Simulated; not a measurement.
# C3H4S: one molecule under many settings

Aim: run C3H4S under a spread of inputs, and see what each costs and gives.

The runs use an electronic-structure code, Gaussian basis; the settings change from run to run.

### Step 1. The molecule

The geometry comes from an earlier relaxation with PBE0-D4 in a triple-zeta def2 set; it is a stationary point, not always the lowest conformer.

8 atoms, charge 0, spin multiplicity 1.

Atoms are counted from 1 here; the program's logs count them from 0.

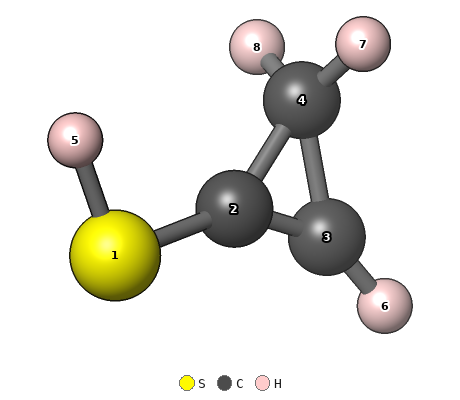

The geometry (sulfur yellow, carbon dark grey, hydrogen pink); atoms are numbered from 1 in the order of the file.

As a file:

```xyz
8
C3H4S
S    -0.5216    1.9830   -0.6808
C     0.0559    0.5366    0.0191
C     0.8125   -0.0584    0.8828
C    -0.0111   -0.9548    0.0087
H    -1.3410    1.3997   -1.5694
H     1.5323   -0.0130    1.6796
H     0.4609   -1.5013   -0.8103
H    -0.8960   -1.4490    0.4146
```

### Step 2. B97M-V/aug-pcseg-2

Options: charge +1, multiplicity 2, atoms shaken by 0.08 Å, density fitting with def2-universal-jkfit.

File in.yaml:

```yaml
crystal:
  periodic: [false, false, false]
  atoms:
    - {symbol: S, position_ang: [-0.550604, 2.119596, -0.700809]}
    - {symbol: C, position_ang: [-0.028823, 0.366712, -0.045273]}
    - {symbol: C, position_ang: [0.837009, 0.061852, 0.771243]}
    - {symbol: C, position_ang: [-0.013608, -1.017571, 0.058757]}
    - {symbol: H, position_ang: [-1.504218, 1.528613, -1.376077]}
    - {symbol: H, position_ang: [1.614536, -0.011627, 1.728707]}
    - {symbol: H, position_ang: [0.501254, -1.464058, -0.643196]}
    - {symbol: H, position_ang: [-0.938090, -1.441707, 0.565738]}
basis:
  gaussian: {orbitals: aug-pcseg-2, fitting: {mean_field: def2-universal-jkfit}}
total_charge: 1
magnetization: {spin_polarized: true, initial_magnetization: 1}
hamiltonian: {xc: {name: B97M-V}}
```

Started as:

```sh
$ dft run in.yaml --threads 2 --pin off --events-out ev --progress --plain --max-ram 4352MiB
```

What it wrote:

```text
Functional definition: B97M-V
  name "B97M-V"
  cite "Mardirossian & Head-Gordon, J. Chem. Phys. 142, 074111 (2015) doi:10.1063/1.4907719"
  cite "Becke, J. Chem. Phys. 107, 8554 (1997) doi:10.1063/1.475007"
  cite "Vydrov & Van Voorhis, J. Chem. Phys. 133, 244103 (2010) doi:10.1063/1.3521275"
  # Of w^i u^j: cxij and so on, Table III.
  parameter cx00 = 1.000
  parameter cx01 = 1.308
  parameter cx02 = 1.901
  parameter cx10 = 0.416
  parameter cx11 = 3.070
  parameter css00 = 1.000
  parameter css02 = -1.855
  parameter css10 = -5.668
  parameter css32 = -20.497
  parameter css42 = -20.364
  parameter cos00 = 1.000
  parameter cos01 = 1.573
  parameter cos03 = -6.298
  parameter cos10 = 2.535
  parameter cos32 = -6.427
  parameter b = 6.0
  parameter c = 0.01
  gx(w, u) = cx00 + cx01*u + cx02*u^2 + (cx10 + cx11*u)*w
  gss(w, u) = css00 + css02*u^2 + css10*w + (css32*w^3 + css42*w^4)*u^2
  gos(w, u) = cos00 + cos01*u + cos03*u^3 + cos10*w + cos32*w^3*u^2
  exchange = spin_sum(e_x_unif_s*gx(b97_w, b97_u_x))
  correlation = spin_sum(e_c_pw_mod_same_spin*gss(b97_w, b97_u_same))
      + integral(e_c_pw_mod_opposite_spin*gos(b97_w_opposite, b97_u_opposite)) + vv10(b, c)
425 factors; integrals over basis functions are off by at most 1.1e0 eV
mean field evaluation 1: about -13967.3859 eV, gradient 7.4e1 eV
mean field evaluation 2: about -13690.2900 eV, gradient 1.9e2 eV
mean field evaluation 4: about -13988.9096 eV, gradient 3.5e1 eV
mean field evaluation 8: about -13997.1321 eV, gradient 3.4e-1 eV
mean field evaluation 16: about -13997.1315 eV, gradient 2.4e-3 eV
mean field -13997.13154948 eV, -514.3850968469 hartree, gradient 6.8e-5 eV, S^2 0.758325; 1 other end points of the search recorded, 0 dependent functions left out
reference -13997.13162121 eV, -514.3850994830 hartree; 19, 18 occupied and 261, 262 virtual orbitals, 425 factors
Total energy: -13997.13162121 eV, -514.3850994830 hartree
```

Run time: 31 s. Hardware: 2 threads of Arm Neoverse V1, shared host; peak memory 0.63 GiB.

⟨S²⟩ 0.758.

### Step 3. BHLYP/def2-SVP

This run has D3(BJ) with three-body dispersion.

File in.yaml:

```yaml
crystal:
  periodic: [false, false, false]
  atoms:
    - {symbol: S, position_ang: [-0.521589, 1.983049, -0.680780]}
    - {symbol: C, position_ang: [0.055893, 0.536617, 0.019096]}
    - {symbol: C, position_ang: [0.812517, -0.058369, 0.882765]}
    - {symbol: C, position_ang: [-0.011054, -0.954829, 0.008653]}
    - {symbol: H, position_ang: [-1.341012, 1.399700, -1.569364]}
    - {symbol: H, position_ang: [1.532328, -0.012965, 1.679597]}
    - {symbol: H, position_ang: [0.460938, -1.501282, -0.810339]}
    - {symbol: H, position_ang: [-0.896020, -1.449022, 0.414570]}
basis:
  gaussian: {orbitals: def2-SVP}
hamiltonian: {xc: {name: BHLYP}, dispersion: d3bjatm}
output: {forces: true}
```

Same command.

What it wrote, cut to the lines that bear on the results:

```text
Functional definition: BHLYP
  name "BHLYP"
  cite "Becke, J. Chem. Phys. 98, 1372 (1993) doi:10.1063/1.464304"
  cite "Becke, Phys. Rev. A 38, 3098 (1988) doi:10.1103/PhysRevA.38.3098"
  cite "Lee, Yang & Parr, Phys. Rev. B 37, 785 (1988) doi:10.1103/PhysRevB.37.785"
[...]
806 factors; integrals over basis functions are off by at most 1.1e-3 eV
[...]
mean field -14000.99625047 eV, -514.5271219885 hartree, gradient 1.8e-5 eV, S^2 0.000000; 0 other end points of the search recorded, 0 dependent functions left out
[...]
reference -14000.99639129 eV, -514.5271271636 hartree; 19, 19 occupied and 61, 61 virtual orbitals, 806 factors
Total energy: -14001.21806199 eV, -514.5352734118 hartree
Atom 0 at    -0.521589     1.983049    -0.680780 Å, force    -0.156496     0.209185    -0.183094 eV/Å
Atom 1 at     0.055893     0.536617     0.019096 Å, force     0.250434    -0.390342     0.293805 eV/Å
Atom 2 at     0.812517    -0.058369     0.882765 Å, force    -0.209315     0.072709    -0.233744 eV/Å
Atom 3 at    -0.011054    -0.954829     0.008653 Å, force     0.083505     0.210213     0.083186 eV/Å
Atom 4 at    -1.341012     1.399700    -1.569364 Å, force     0.030775     0.047603     0.032908 eV/Å
Atom 5 at     1.532328    -0.012965     1.679597 Å, force     0.061142    -0.004095     0.067442 eV/Å
Atom 6 at     0.460938    -1.501282    -0.810339 Å, force     0.004540    -0.073910    -0.061383 eV/Å
Atom 7 at    -0.896020    -1.449022     0.414570 Å, force    -0.064586    -0.071363     0.000880 eV/Å
Dipole moment:    -0.082119    -0.066372    -0.088564 e Å
```

It took 1.4 s on 2 threads of Arm Neoverse V1, shared host.

Largest force 0.549 eV/Å, dipole 0.66 D.

### Step 4. PBE0/def2-TZVPD

This run has charge -1, multiplicity 2, D4 dispersion.

Edit in.yaml of step 3 so:

```diff
@@ -12,4 +12,5 @@
 basis:
-  gaussian: {orbitals: def2-SVP}
-hamiltonian: {xc: {name: BHLYP}, dispersion: d3bjatm}
-output: {forces: true}
+  gaussian: {orbitals: def2-TZVPD}
+total_charge: -1
+magnetization: {spin_polarized: true, initial_magnetization: 1}
+hamiltonian: {xc: {name: PBE0}, dispersion: d4}
```

Same command.

What it wrote, cut to the lines that bear on the results:

```text
Functional definition: PBE0
  name "PBE0"
  cite "Adamo & Barone, J. Chem. Phys. 110, 6158 (1999) doi:10.1063/1.478522"
  cite "Perdew, Burke & Ernzerhof, Phys. Rev. Lett. 77, 3865 (1996) doi:10.1103/PhysRevLett.77.3865"
  parent pbe
[...]
1041 factors; their error is unknown
[...]
a density is far from that of the atoms, so the factors are made again for it
1345 factors; integrals over basis functions are off by at most 9.6e-4 eV
mean field -14001.89848286 eV, -514.5602784176 hartree, gradient 1.1e-5 eV, S^2 0.750201; 0 other end points of the search recorded, 0 dependent functions left out
reference -14001.89854812 eV, -514.5602808156 hartree; 20, 19 occupied and 173, 174 virtual orbitals, 1345 factors
Total energy: -14002.05280293 eV, -514.5659495755 hartree
```

It took 31 s on 2 threads of Arm Neoverse V1, shared host; peak memory 0.69 GiB.

⟨S²⟩ 0.750.

### Step 5. revPBE/pcseg-2

Set apart from the defaults: atoms shaken by 0.08 Å, D3(BJ) dispersion, relativity set to scalar.

File in.yaml:

```yaml
crystal:
  periodic: [false, false, false]
  atoms:
    - {symbol: S, position_ang: [-0.459936, 1.969170, -0.626013]}
    - {symbol: C, position_ang: [0.074711, 0.525625, -0.048300]}
    - {symbol: C, position_ang: [0.966538, -0.075833, 0.781195]}
    - {symbol: C, position_ang: [0.177841, -0.955742, -0.125737]}
    - {symbol: H, position_ang: [-1.390890, 1.236663, -1.688300]}
    - {symbol: H, position_ang: [1.421994, -0.095790, 1.646094]}
    - {symbol: H, position_ang: [0.532674, -1.513353, -0.810229]}
    - {symbol: H, position_ang: [-0.823921, -1.443968, 0.372020]}
basis:
  gaussian: {orbitals: pcseg-2}
hamiltonian: {xc: {name: revPBE}, dispersion: d3bj, pseudopotentials: {relativity: scalar}}
output: {forces: true}
```

Same command.

What it wrote, cut to the lines that bear on the results:

```text
Functional definition: revPBE
  name "revPBE"
  cite "Zhang & Yang, Phys. Rev. Lett. 80, 890 (1998) doi:10.1103/PhysRevLett.80.890"
  cite "Perdew, Burke & Ernzerhof, Phys. Rev. Lett. 77, 3865 (1996) doi:10.1103/PhysRevLett.77.3865"
[...]
938 factors; their error is unknown
[...]
mean field -14034.11547027 eV, -515.7442308674 hartree, gradient 2.0e-5 eV, S^2 0.000000; 0 other end points of the search recorded, 0 dependent functions left out
[...]
reference -14034.11552754 eV, -515.7442329718 hartree; 19, 19 occupied and 161, 161 virtual orbitals, 938 factors
Total energy: -14034.52998369 eV, -515.7594639546 hartree
Relativity: scalar
Atom 0 at    -0.459936     1.969170    -0.626013 Å, force    -2.828714    -0.350287    -2.927416 eV/Å
Atom 1 at     0.074711     0.525625    -0.048300 Å, force     3.413965    -1.688198     1.794115 eV/Å
Atom 2 at     0.966538    -0.075833     0.781195 Å, force    -3.725770     1.003944    -5.069070 eV/Å
Atom 3 at     0.177841    -0.955742    -0.125737 Å, force    -5.839362     2.353796     6.508804 eV/Å
Atom 4 at    -1.390890     1.236663    -1.688300 Å, force     1.642450     1.816582     1.913792 eV/Å
Atom 5 at     1.421994    -0.095790     1.646094 Å, force     2.528731     0.109652     4.272071 eV/Å
Atom 6 at     0.532674    -1.513353    -0.810229 Å, force     2.889199    -3.681761    -5.387255 eV/Å
Atom 7 at    -0.823921    -1.443968     0.372020 Å, force     1.919502     0.436273    -1.105041 eV/Å
Dipole moment:    -0.086535     0.003140    -0.096416 e Å
```

It took 2.5 s on 2 threads of Arm Neoverse V1, shared host.

Largest force 9.056 eV/Å, dipole 0.62 D.

### Step 6. revPBE/def2-mTZVP

Options: D3(BJ) with three-body dispersion, relativity set to scalar, the search for lower states set to light.

File in.yaml:

```yaml
crystal:
  periodic: [false, false, false]
  atoms:
    - {symbol: S, position_ang: [-0.521589, 1.983049, -0.680780]}
    - {symbol: C, position_ang: [0.055893, 0.536617, 0.019096]}
    - {symbol: C, position_ang: [0.812517, -0.058369, 0.882765]}
    - {symbol: C, position_ang: [-0.011054, -0.954829, 0.008653]}
    - {symbol: H, position_ang: [-1.341012, 1.399700, -1.569364]}
    - {symbol: H, position_ang: [1.532328, -0.012965, 1.679597]}
    - {symbol: H, position_ang: [0.460938, -1.501282, -0.810339]}
    - {symbol: H, position_ang: [-0.896020, -1.449022, 0.414570]}
basis:
  gaussian: {orbitals: def2-mTZVP}
hamiltonian: {xc: {name: revPBE}, dispersion: d3bjatm, pseudopotentials: {relativity: scalar}}
scf: {lower_state_search: light}
output: {forces: true}
```

Launched as before.

What it wrote, cut to the lines that bear on the results:

```text
Functional definition: revPBE
  name "revPBE"
  cite "Zhang & Yang, Phys. Rev. Lett. 80, 890 (1998) doi:10.1103/PhysRevLett.80.890"
  cite "Perdew, Burke & Ernzerhof, Phys. Rev. Lett. 77, 3865 (1996) doi:10.1103/PhysRevLett.77.3865"
[...]
954 factors; their error is unknown
[...]
mean field -14034.55984667 eV, -515.7605613988 hartree, gradient 1.9e-5 eV, S^2 0.000000; 0 other end points of the search recorded, 0 dependent functions left out
[...]
reference -14034.55989427 eV, -515.7605631480 hartree; 19, 19 occupied and 72, 72 virtual orbitals, 954 factors
Total energy: -14034.96838906 eV, -515.7755750548 hartree
Relativity: scalar
Atom 0 at    -0.521589     1.983049    -0.680780 Å, force     0.071917     0.887462     0.044207 eV/Å
Atom 1 at     0.055893     0.536617     0.019096 Å, force    -0.286586     0.194508    -0.326965 eV/Å
Atom 2 at     0.812517    -0.058369     0.882765 Å, force     0.592004    -0.179041     0.663803 eV/Å
Atom 3 at    -0.011054    -0.954829     0.008653 Å, force    -0.122236    -0.340551    -0.120950 eV/Å
Atom 4 at    -1.341012     1.399700    -1.569364 Å, force    -0.327231    -0.237846    -0.354033 eV/Å
Atom 5 at     1.532328    -0.012965     1.679597 Å, force     0.206045     0.006777     0.228283 eV/Å
Atom 6 at     0.460938    -1.501282    -0.810339 Å, force     0.111950    -0.172435    -0.228613 eV/Å
Atom 7 at    -0.896020    -1.449022     0.414570 Å, force    -0.245863    -0.158875     0.094268 eV/Å
Dipole moment:    -0.083438    -0.069686    -0.089890 e Å
```

It took 1.4 s on 2 threads of Arm Neoverse V1, shared host.

Largest force 0.907 eV/Å, dipole 0.68 D.

[end of part 1 of 2]
